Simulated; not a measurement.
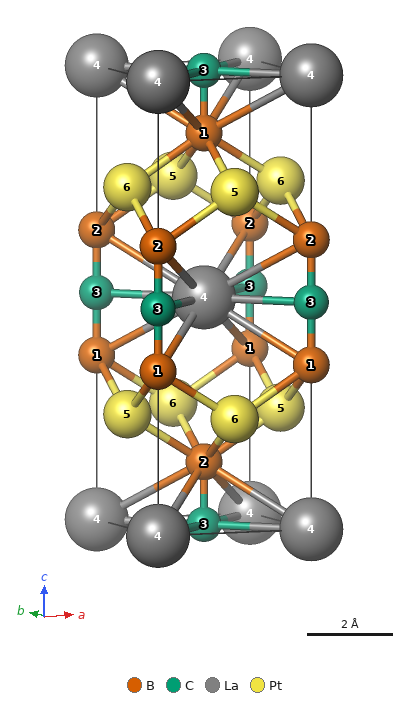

*The starting structure (ball-and-stick view of the cell 2 times as large as that of the calculation, set on its symmetry axes, seen slightly off an axis; atoms are numbered from 1 in the order of the input). An atom can appear more than once, as a periodic image.*

**Run report: LaPt2B2C, geometry relaxation (part 1 of 2)**

The run: geometry relaxation of LaPt2B2C (I4/mmm, 6 atoms in the cell). Method and program: DFT PBE, scalar-relativistic, plane waves, PAW, no spin polarisation.

The structure derives from a Materials Project entry. Figures and captions count atoms from 1; the log counts them from 0 in places.

## The input
```yaml
crystal:
  lattice:
    - [-1.9558767, 1.9558767, 5.41182273]
    - [1.9558767, -1.9558767, 5.41182273]
    - [1.9558767, 1.9558767, -5.41182273]
  atoms:
    - { symbol: B, position: [0.362185, 0.362185, 0.0] }
    - { symbol: B, position: [0.637815, 0.637815, 0.0] }
    - { symbol: C, position: [0.5, 0.5, 0.0] }
    - { symbol: La, position: [0.0, 0.0, 0.0] }
    - { symbol: Pt, position: [0.75, 0.25, 0.5] }
    - { symbol: Pt, position: [0.25, 0.75, 0.5] }
basis:
  ecutwfc: 420
kpoints:
  mp_grid: { grid: [12, 12, 12] }
hamiltonian:
  xc: pbe
scf:
  occupations: { method: gaussian, width: 0.05 }
output:
  forces: true
  stress: true
  eigenvalues: true
  write_density: true
  write_potential: true
  elf: true
  volumetric_format: npy
relax:
  adjacent_minimum: "off"
  f_tol: 0.005
  max_steps: 80
  cell: { stress_tol: 0.05 }
```

Hardware: 8 threads of Intel Xeon (Granite Rapids), 32 GiB of memory available, shared host.

Run as:
```bash
dft run input.yaml --threads 8 --pin off --max-ram 14336MiB --backend cpu --events-out ev --progress --plain --runs-dir out
```

## Output
```
Engine: dft, x86_64-unknown-linux-gnu
Pseudopotentials: kind: paw
Pseudopotential: B, paw, valence charge 3, recommended cutoff 420 eV (normal), B.paw
Pseudopotential: C, paw, valence charge 4, recommended cutoff 420 eV (normal), C.paw
Pseudopotential: La, paw, valence charge 11, recommended cutoff 420 eV (normal), La.paw
Pseudopotential: Pt, paw, valence charge 18, recommended cutoff 420 eV (normal), Pt.paw
Functional definition: PBE
  parameter kappa = 0.804
  parameter beta = 0.06672455060314922
  exchange = pbe_x(kappa = kappa, mu = beta*pi^2/3)
  correlation = pbe_c(beta = beta)
Crystal: 6 atoms, lattice volume = 82.811 Å³
Basis set: ecut = 420 eV, 1631 PW (Γ), exchange–correlation on 90×90×90 points (8 copies of the dense FFT grid, shifted against one another)
Bands: 35, of which v1, the nominal top of the filled ones, is band 29 counted from 1 (28 counted from 0)
Symmetry: 16 space group operations
Space group: I4/mmm (ITA 139), of the structure as read, at distance tolerance 4.4e-5 Å
k-points: 163 of 1728
Non-local potential: B, projectors of the file, l = 0: 2, l = 1: 2, l = 2: 1
Non-local potential: C, projectors of the file, l = 0: 2, l = 1: 2, l = 2: 1
Non-local potential: La, projectors of the file, l = 0: 3, l = 1: 2, l = 2: 2, l = 3: 3
Non-local potential: Pt, projectors of the file, l = 0: 3, l = 1: 2, l = 2: 2, l = 3: 1
PAW form: soft (Blöchl's): semilocal exchange-correlation on the pseudo side does not see the compensation charge
PAW one-centre angular grid: B, 110 points (default); XC on 64 Gauss nodes
PAW one-centre angular grid: C, 110 points (default); XC on 64 Gauss nodes
PAW one-centre angular grid: La, 590 points (default); XC on 64 Gauss nodes
PAW one-centre angular grid: Pt, 590 points (default); XC on 64 Gauss nodes
Initial density: superposition of atomic densities (neutral atoms: chi_scale 0, normalization atom), corrected by the library's trained network
Initial wavefunctions: pseudopotential atomic-orbital guess
Functional: x = pbe(κ = 0.804, μ = 0.2195149727645171), c = pbe(β = 0.06672455060314922)
SCF iter   1: F=—  HF=-31862.708728 eV  |F-HF|=—  |Δ(HF+E_count)|=         —  Δρ=4.41e-3  dr2=2.41e-2  ethr=1.77e-3  ⟨swp⟩=5.1  Hψ=21826  notcnv=0
preconditioner: auto → Kerker (q_TF=auto, 2.564 Å⁻¹)  [metal: Δε(μ)=0.004 eV  Ē_g=8.516 eV  σ=0.050 eV  W_gap=0.05  n_scr=32 (ndim 8)  ℏωp=25.5 eV  f_vac=0.000  D(μ)=3.94/eV (n_scr^D=32)]
SCF iter   2: F=—  HF=-31862.705689 eV  |F-HF|=—  |Δ(HF+E_count)|=   3.04e-3  Δρ=1.75e-3  dr2=2.18e-3  ethr=4.23e-5  ⟨swp⟩=2.1  Hψ=11427  notcnv=0  defer=23
SCF iter   3: F=—  HF=-31862.705869 eV  |F-HF|=—  |Δ(HF+E_count)|=   1.80e-4  Δρ=9.07e-4  dr2=8.21e-4  ethr=3.82e-6  ⟨swp⟩=1.7  Hψ=6445  notcnv=0  defer=23
SCF iter   4: F=—  HF=-31862.705824 eV  |F-HF|=—  |Δ(HF+E_count)|=   4.53e-5  Δρ=1.96e-4  dr2=7.84e-5  ethr=1.44e-6  ⟨swp⟩=2.0  Hψ=9352  notcnv=0  defer=23
SCF iter   5: F=—  HF=-31862.705698 eV  |F-HF|=—  |Δ(HF+E_count)|=   1.27e-4  Δρ=8.05e-5  dr2=9.10e-6  ethr=1.38e-7  ⟨swp⟩=2.3  Hψ=8379  notcnv=0  defer=23
SCF iter   6: F=—  HF=-31862.705697 eV  |F-HF|=—  |Δ(HF+E_count)|=   6.71e-7  Δρ=2.02e-5  dr2=4.04e-7  ethr=1.60e-8  ⟨swp⟩=2.0  Hψ=8612  notcnv=0  defer=23
SCF iter   7: F=-31862.705697 eV  HF=-31862.705697 eV  |F-HF|=1.56e-8  |Δ(HF+E_count)|=   9.68e-9  Δρ=4.44e-6  dr2=3.08e-8  ethr=1.75e-10  ⟨swp⟩=14.0  Hψ=46900  notcnv=0
SCF 1 converged in 7 iterations: F = -31862.705697 eV  dr2 = 3.08e-8
  Residual-converged pass: ⟨swp⟩=1.0  Hψ=6357  notcnv=0  max |occ|·‖R‖ = 7.0e-9 eV (tolerance 1.0e-8 eV)  dr2=3.08e-8  dr2_onsite=1.19e-9  max |Δocc| = 1.1e-10
  greatest PAW one-centre occupation: 1.000 electrons in one spin orbital (limit 2), on the Pt atom at site 5 (counted from 0), in its partial waves of l = 0
relax step   1: F+E_penalty+E_count = -31862.70569681 eV  Δ(F+E_penalty+E_count) = +0.000e0 eV  max|allowed force component| = 8.617e-3 eV/Å  Δτ_max = 0.0000 Å  P = -2.165 GPa  Ω = 82.811 Å³  (7 SCF iters, dr2 threshold 1.00e-7 eV, accepted)
Crystal: 6 atoms, lattice volume = 81.100 Å³
Basis set: ecut = 420 eV, 1567 PW (Γ), exchange–correlation on 90×90×90 points (8 copies of the dense FFT grid, shifted against one another)
Initial density: handed on by an earlier stage of this run
Initial wavefunctions: those handed on with the density
iter 1 solved again at ethr=1.86e-4 eV; its pass at ethr=3.10e-3 eV (dr2=1.06e-1 eV) is discarded
SCF iter   1: F=—  HF=-31862.726550 eV  |F-HF|=—  |Δ(HF+E_count)|=         —  Δρ=6.98e-3  dr2=1.04e-1  ethr=1.86e-4  ⟨swp⟩=1.0  Hψ=30260  notcnv=0
preconditioner: auto → Kerker (q_TF=auto, 2.573 Å⁻¹)  [metal: Δε(μ)=0.003 eV  Ē_g=8.590 eV  σ=0.050 eV  W_gap=0.03  n_scr=32 (ndim 8)  ℏωp=25.8 eV  f_vac=0.000  D(μ)=3.58/eV (n_scr^D=32)]
SCF iter   2: F=—  HF=-31862.711141 eV  |F-HF|=—  |Δ(HF+E_count)|=   1.54e-2  Δρ=1.83e-3  dr2=7.86e-3  ethr=1.83e-4  ⟨swp⟩=2.1  Hψ=8448  notcnv=0
SCF iter   3: F=—  HF=-31862.709912 eV  |F-HF|=—  |Δ(HF+E_count)|=   1.23e-3  Δρ=1.09e-3  dr2=2.57e-3  ethr=1.38e-5  ⟨swp⟩=1.8  Hψ=7183  notcnv=0
SCF iter   4: F=—  HF=-31862.709184 eV  |F-HF|=—  |Δ(HF+E_count)|=   7.28e-4  Δρ=2.47e-4  dr2=1.80e-4  ethr=4.51e-6  ⟨swp⟩=2.1  Hψ=9033  notcnv=0
SCF iter   5: F=—  HF=-31862.709029 eV  |F-HF|=—  |Δ(HF+E_count)|=   1.55e-4  Δρ=1.03e-4  dr2=1.52e-5  ethr=3.15e-7  ⟨swp⟩=2.0  Hψ=8546  notcnv=0
SCF iter   6: F=—  HF=-31862.709026 eV  |F-HF|=—  |Δ(HF+E_count)|=   2.59e-6  Δρ=2.69e-5  dr2=7.27e-7  ethr=2.66e-8  ⟨swp⟩=2.0  Hψ=9546  notcnv=0
SCF iter   7: F=-31862.709026 eV  HF=-31862.709026 eV  |F-HF|=4.06e-9  |Δ(HF+E_count)|=   5.76e-8  Δρ=7.12e-6  dr2=4.96e-8  ethr=1.05e-9  ⟨swp⟩=12.1  Hψ=48298  notcnv=0
SCF 2 converged in 7 iterations: F = -31862.709026 eV  dr2 = 4.96e-8
  Residual-converged pass: ⟨swp⟩=1.0  Hψ=6362  notcnv=0  max |occ|·‖R‖ = 7.0e-9 eV (tolerance 1.0e-8 eV)  dr2=4.96e-8  dr2_onsite=1.70e-9  max |Δocc| = 1.6e-10
relax step   2: F+E_penalty+E_count = -31862.70902636 eV  Δ(F+E_penalty+E_count) = -3.330e-3 eV  max|allowed force component| = 2.232e-2 eV/Å  Δτ_max = 0.0018 Å  P = +1.756 GPa  Ω = 81.100 Å³  energy of the carried Pulay correction = +1.543e-3 eV  (7 SCF iters, dr2 threshold 6.00e-7 eV, accepted)
Crystal: 6 atoms, lattice volume = 81.871 Å³
iter 1 solved again at ethr=4.48e-5 eV; its pass at ethr=3.10e-3 eV (dr2=2.55e-2 eV) is discarded
SCF iter   1: F=—  HF=-31862.717388 eV  |F-HF|=—  |Δ(HF+E_count)|=         —  Δρ=3.52e-3  dr2=2.60e-2  ethr=4.48e-5  ⟨swp⟩=1.0  Hψ=29661  notcnv=0
preconditioner: auto → Kerker (q_TF=auto, 2.569 Å⁻¹)  [metal: Δε(μ)=0.000 eV  Ē_g=8.613 eV  σ=0.050 eV  W_gap=0.01  n_scr=32 (ndim 8)  ℏωp=25.6 eV  f_vac=0.000  D(μ)=3.85/eV (n_scr^D=32)]
SCF iter   2: F=—  HF=-31862.713669 eV  |F-HF|=—  |Δ(HF+E_count)|=   3.72e-3  Δρ=9.07e-4  dr2=1.69e-3  ethr=4.48e-5  ⟨swp⟩=2.1  Hψ=8056  notcnv=0
SCF iter   3: F=—  HF=-31862.713400 eV  |F-HF|=—  |Δ(HF+E_count)|=   2.69e-4  Δρ=5.29e-4  dr2=6.17e-4  ethr=2.97e-6  ⟨swp⟩=1.8  Hψ=6160  notcnv=0
SCF iter   4: F=—  HF=-31862.713227 eV  |F-HF|=—  |Δ(HF+E_count)|=   1.73e-4  Δρ=1.22e-4  dr2=4.20e-5  ethr=1.08e-6  ⟨swp⟩=2.0  Hψ=8967  notcnv=0
SCF iter   5: F=—  HF=-31862.713098 eV  |F-HF|=—  |Δ(HF+E_count)|=   1.29e-4  Δρ=5.60e-5  dr2=4.94e-6  ethr=7.37e-8  ⟨swp⟩=2.0  Hψ=8832  notcnv=0
SCF iter   6: F=-31862.713097 eV  HF=-31862.713097 eV  |F-HF|=5.77e-9  |Δ(HF+E_count)|=   7.92e-7  Δρ=1.26e-5  dr2=1.55e-7  ethr=1.05e-9  ⟨swp⟩=12.1  Hψ=54322  notcnv=0
SCF 3 converged in 6 iterations: F = -31862.713097 eV  dr2 = 1.55e-7
  Residual-converged pass: ⟨swp⟩=1.1  Hψ=6395  notcnv=0  max |occ|·‖R‖ = 7.1e-9 eV (tolerance 1.0e-8 eV)  dr2=1.55e-7  dr2_onsite=9.77e-9  max |Δocc| = 1.5e-9
relax step   3: F+E_penalty+E_count = -31862.71309687 eV  Δ(F+E_penalty+E_count) = -4.071e-3 eV  max|allowed force component| = 1.602e-2 eV/Å  Δτ_max = 0.0011 Å  P = -0.067 GPa  Ω = 81.871 Å³  energy of the carried Pulay correction = +8.436e-4 eV  (6 SCF iters, dr2 threshold 6.00e-7 eV, accepted)
Crystal: 6 atoms, lattice volume = 81.868 Å³
iter 1 solved again at ethr=4.36e-8 eV; its pass at ethr=3.10e-3 eV (dr2=2.48e-5 eV) is discarded
SCF iter   1: F=—  HF=-31862.713113 eV  |F-HF|=—  |Δ(HF+E_count)|=         —  Δρ=1.65e-4  dr2=2.49e-5  ethr=4.36e-8  ⟨swp⟩=1.3  Hψ=24099  notcnv=0
preconditioner: auto → Kerker (q_TF=auto, 2.569 Å⁻¹)  [metal: Δε(μ)=0.002 eV  Ē_g=8.587 eV  σ=0.050 eV  W_gap=0.03  n_scr=32 (ndim 8)  ℏωp=25.6 eV  f_vac=0.000  D(μ)=3.73/eV (n_scr^D=32)]
SCF iter   2: F=—  HF=-31862.713109 eV  |F-HF|=—  |Δ(HF+E_count)|=   3.31e-6  Δρ=7.47e-5  dr2=3.85e-6  ethr=4.36e-8  ⟨swp⟩=2.0  Hψ=8365  notcnv=0
SCF iter   3: F=—  HF=-31862.713108 eV  |F-HF|=—  |Δ(HF+E_count)|=   1.05e-6  Δρ=2.20e-5  dr2=3.82e-7  ethr=6.75e-9  ⟨swp⟩=2.0  Hψ=8388  notcnv=0
SCF iter   4: F=—  HF=-31862.713108 eV  |F-HF|=—  |Δ(HF+E_count)|=   9.14e-8  Δρ=7.03e-6  dr2=9.38e-8  ethr=1.22e-10  ⟨swp⟩=10.0  Hψ=44435  notcnv=0
SCF iter   5: F=-31862.713108 eV  HF=-31862.713108 eV  |F-HF|=6.29e-9  |Δ(HF+E_count)|=   9.68e-9  Δρ=3.02e-6  dr2=1.50e-8  ethr=1.22e-10  ⟨swp⟩=7.8  Hψ=34920  notcnv=0
SCF 4 converged in 5 iterations: F = -31862.713108 eV  dr2 = 1.50e-8
relax step   4: F+E_penalty+E_count = -31862.71310825 eV  Δ(F+E_penalty+E_count) = -1.137e-5 eV  max|allowed force component| = 9.534e-3 eV/Å  Δτ_max = 0.0008 Å  P = -0.037 GPa  Ω = 81.868 Å³  energy of the carried Pulay correction = +8.468e-4 eV  (5 SCF iters, dr2 threshold 6.96e-8 eV, accepted)
Crystal: 6 atoms, lattice volume = 81.849 Å³
Basis set: ecut = 420 eV, 1615 PW (Γ), exchange–correlation on 90×90×90 points (8 copies of the dense FFT grid, shifted against one another)
iter 1 solved again at ethr=1.48e-8 eV; its pass at ethr=3.10e-3 eV (dr2=8.44e-6 eV) is discarded
SCF iter   1: F=—  HF=-31862.713136 eV  |F-HF|=—  |Δ(HF+E_count)|=         —  Δρ=9.14e-5  dr2=8.21e-6  ethr=1.48e-8  ⟨swp⟩=2.3  Hψ=29078  notcnv=0
preconditioner: auto → Kerker (q_TF=auto, 2.569 Å⁻¹)  [metal: Δε(μ)=0.004 eV  Ē_g=8.587 eV  σ=0.050 eV  W_gap=0.05  n_scr=32 (ndim 8)  ℏωp=25.6 eV  f_vac=0.000  D(μ)=3.72/eV (n_scr^D=32)]
SCF iter   2: F=—  HF=-31862.713136 eV  |F-HF|=—  |Δ(HF+E_count)|=   4.62e-7  Δρ=3.88e-5  dr2=7.88e-7  ethr=1.44e-8  ⟨swp⟩=2.0  Hψ=8387  notcnv=0
SCF iter   3: F=—  HF=-31862.713136 eV  |F-HF|=—  |Δ(HF+E_count)|=   7.37e-8  Δρ=1.58e-5  dr2=1.81e-7  ethr=1.38e-9  ⟨swp⟩=2.0  Hψ=8921  notcnv=0
SCF iter   4: F=—  HF=-31862.713136 eV  |F-HF|=—  |Δ(HF+E_count)|=   2.27e-8  Δρ=3.60e-6  dr2=1.92e-8  ethr=3.18e-10  ⟨swp⟩=2.1  Hψ=9082  notcnv=0
SCF iter   5: F=-31862.713136 eV  HF=-31862.713136 eV  |F-HF|=2.82e-9  |Δ(HF+E_count)|=   4.14e-9  Δρ=1.41e-6  dr2=3.68e-9  ethr=1.53e-11  ⟨swp⟩=8.1  Hψ=35680  notcnv=0
SCF 5 converged in 5 iterations: F = -31862.713136 eV  dr2 = 3.68e-9
relax step   5: F+E_penalty+E_count = -31862.71313621 eV  Δ(F+E_penalty+E_count) = -2.796e-5 eV  max|allowed force component| = 4.115e-5 eV/Å  Δτ_max = 0.0007 Å  P = -0.002 GPa  Ω = 81.849 Å³  energy of the carried Pulay correction = +8.634e-4 eV  (5 SCF iters, dr2 threshold 8.74e-9 eV, accepted)
Initial wavefunctions: pseudopotential atomic-orbital guess (no wavefunctions were taken with the density)
iter 1 solved again at ethr=6.13e-8 eV; its pass at ethr=3.10e-3 eV (dr2=3.49e-5 eV) is discarded
SCF iter   1: F=—  HF=-31862.712259 eV  |F-HF|=—  |Δ(HF+E_count)|=         —  Δρ=3.49e-5  dr2=1.63e-7  ethr=6.13e-8  ⟨swp⟩=4.0  Hψ=41476  notcnv=0
preconditioner: auto → Kerker (q_TF=auto, 2.569 Å⁻¹)  [metal: Δε(μ)=0.004 eV  Ē_g=8.588 eV  σ=0.050 eV  W_gap=0.05  n_scr=32 (ndim 8)  ℏωp=25.6 eV  f_vac=0.000  D(μ)=3.72/eV (n_scr^D=32)]
SCF iter   2: F=—  HF=-31862.712294 eV  |F-HF|=—  |Δ(HF+E_count)|=   3.55e-5  Δρ=1.84e-5  dr2=4.12e-8  ethr=2.86e-10  ⟨swp⟩=2.3  Hψ=10417  notcnv=0
SCF iter   3: F=—  HF=-31862.712294 eV  |F-HF|=—  |Δ(HF+E_count)|=   8.77e-8  Δρ=2.58e-6  dr2=1.61e-9  ethr=7.22e-11  ⟨swp⟩=2.0  Hψ=10348  notcnv=0
SCF iter   4: F=—  HF=-31862.712294 eV  |F-HF|=—  |Δ(HF+E_count)|=   1.59e-9  Δρ=4.73e-7  dr2=2.41e-10  ethr=2.83e-12  ⟨swp⟩=2.0  Hψ=10359  notcnv=0
SCF iter   5: F=-31862.712294 eV  HF=-31862.712294 eV  |F-HF|=5.82e-11  |Δ(HF+E_count)|=  3.64e-11  Δρ=1.42e-7  dr2=4.66e-11  ethr=1.00e-12  ⟨swp⟩=8.0  Hψ=32543  notcnv=0
SCF 6 converged in 5 iterations: F = -31862.712294 eV  dr2 = 4.66e-11
relax step   6: F+E_penalty+E_count = -31862.71229437 eV  Δ(F+E_penalty+E_count) = +8.418e-4 eV  max|allowed force component| = 1.747e-4 eV/Å  Δτ_max = 0.0000 Å  P = -0.010 GPa  Ω = 81.849 Å³  stress off target by 2.64e-2 GPa  SCF on the basis re-selected at this cell (its energy is not comparable with the rows above)  (5 SCF iters)
```

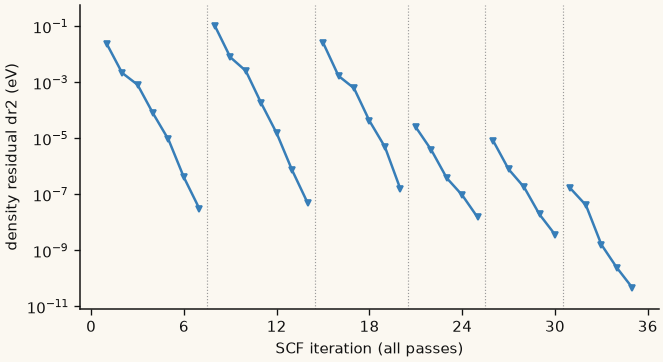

*Convergence of the self-consistent field: density residual dr2 against the SCF iteration. The dotted lines part the SCF passes of the relaxation: geometry steps, rejected trials and re-solves on a re-selected basis.*

The 6 passes take 5 to 7 iterations each, 35 in all.

Cost: the PBE cell relaxation behind this (6 atoms in its input) took 13 s of wall time on 8 threads of Intel Xeon 6975P-C (Granite Rapids). The machine was shared with other jobs. The program was a development build.
